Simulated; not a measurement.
# Single-point calculation, with input and output: SrS$_{2}$

System: SrS$_{2}$.
Method: RKS LC-wPBE with omega 0.15 1/bohr/def2-TZVPD.

The geometry comes from this level: r2SCAN-D4/def2-TZVPD.

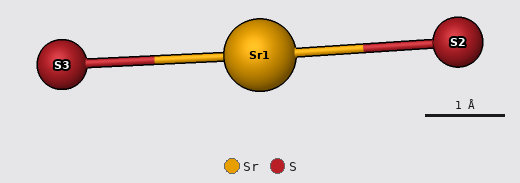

Figure 1. The structure (ball-and-stick view, seen at a tilt; atoms are numbered from 1 in the order of the input). Sticks mark near contacts. Bond lengths as drawn: S–Sr 2.60 Å.

**Input**
```yaml
crystal:
  periodic: [false, false, false]
  atoms:
    - {symbol: Sr, position_ang: [-0.005602, -0.014225, 0.000150]}
    - {symbol: S, position_ang: [2.423913, -0.945789, 0.046911]}
    - {symbol: S, position_ang: [-2.418311, 0.960014, -0.047061]}
basis:
  gaussian: {orbitals: def2-TZVPD, initial_orbitals: start.molden}
hamiltonian: {xc: {name: LC-wPBE, parameters: {omega: 0.15/bohr}}}
scf: {omitted_lower_state_checks: [starts]}
output: {orbitals: {seedname: orbitals}}
```

Launch command:
```bash
dft run in.yaml --threads 4 --pin off --events-out ev --progress --plain --max-ram 3916MiB
```

**Log**
```
Functional definition: LC-wPBE
  name "LC-wPBE"
  cite "Vydrov & Scuseria, J. Chem. Phys. 125, 234109 (2006) doi:10.1063/1.2409292"
  cite "Heyd & Scuseria, J. Chem. Phys. 120, 7274 (2004) doi:10.1063/1.1668634"
  cite "Ernzerhof & Perdew, J. Chem. Phys. 109, 3313 (1998) doi:10.1063/1.476928"
  cite "Perdew, Burke & Ernzerhof, Phys. Rev. Lett. 77, 3865 (1996) doi:10.1103/PhysRevLett.77.3865"
  parent pbe
  parameter omega = 0.4/bohr
  exchange = pbe_x_sr(omega) + exact_x_lr(omega)
  correlation = pbe_c
  with omega = 0.15/bohr from the input
these checks for a lower state are left out or cut short: starts
899 factors; their error is unknown
144 factors; integrals over basis functions are off by at most 2.1e-5 eV
mean field evaluation 1: about -22498.7132 eV, gradient 1.1e1 eV
mean field evaluation 2: about -22498.7693 eV, gradient 8.6e-2 eV
mean field evaluation 4: about -22498.7613 eV, gradient 1.1e-4 eV
mean field evaluation 8: about -22498.7613 eV, gradient 2.7e-5 eV
mean field -22498.76131555 eV, -826.8142281381 hartree, gradient 1.2e-5 eV, S^2 0.000000; 0 other end points of the search recorded, 0 dependent functions left out
reference -22498.76131559 eV, -826.8142281399 hartree; 21, 21 occupied and 104, 104 virtual orbitals, 899 factors
Total energy: -22498.76131559 eV, -826.8142281399 hartree
Checks for a lower state left out: starts
```

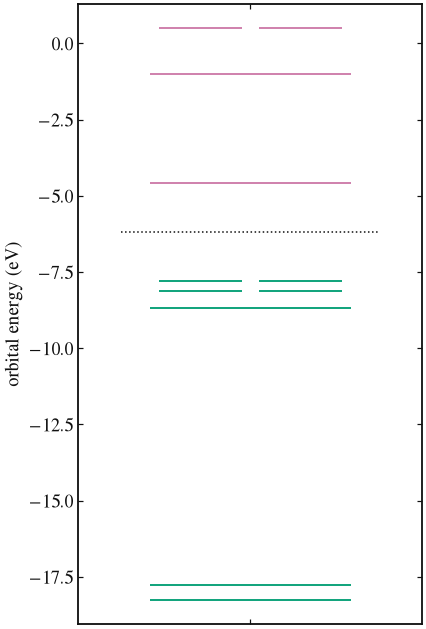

Figure 2. Orbital energies near the frontier; the dotted line parts filled from empty levels, and levels within 0.02 eV of each other stand side by side. Highest filled −7.78 eV, lowest empty −4.59 eV, 3.19 eV apart.

**Results in brief**

```tsv
quantity	value
outcome	converged
total energy	−22498.7613 eV
SCF solution under orbital rotations	stable
HOMO	−7.78 eV
LUMO	−4.59 eV
hardware	4 threads of Arm Neoverse V2, 23 GiB of memory available, shared host
wall time	2.2 s (CPU time 8 s)
peak memory	0.24 GiB
```
